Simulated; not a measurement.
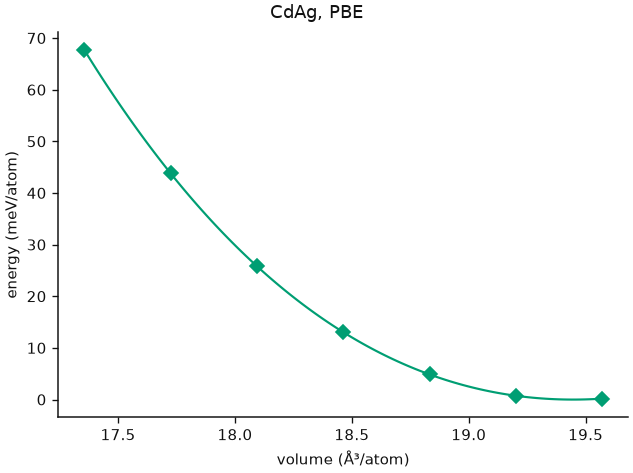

The figure shows the energy against volume for CdAg, space group Pm-3m (No. 221).

The given structure:
```yaml
crystal:
  lattice:
    - [3.33000, 0.00000, 0.00000]
    - [0.00000, 3.33000, 0.00000]
    - [0.00000, 0.00000, 3.33000]
  atoms:
    - { symbol: Cd, position: [0.50000, 0.50000, 0.50000] }
    - { symbol: Ag, position: [0.00000, 0.00000, 0.00000] }
```

Calculation: all-electron LAPW DFT, no spin polarisation; energies at scaled volumes of the given cell, shape and fractions fixed, counted from the fit's minimum, third-order Birch-Murnaghan fit. Level: PBE.

- k mesh: 8×8×8
- occupations: Fermi–Dirac
- smearing width: 0.05 eV
- potentials: all electron LAPW, scalar relativistic
- program settings: basis error eV/atom 0.0005

Question: Give the fitted equation-of-state parameters.

Answer: A third-order Birch–Murnaghan fit gives V0 = 19.45 Å³/atom, B0 = 75.1 GPa and B′ = 5.6.

Timing: the PBE equation of state behind this (2 atoms in its input) needed 66 s of wall time on one thread of Arm Neoverse V2. The host was shared, and the program was a development build.
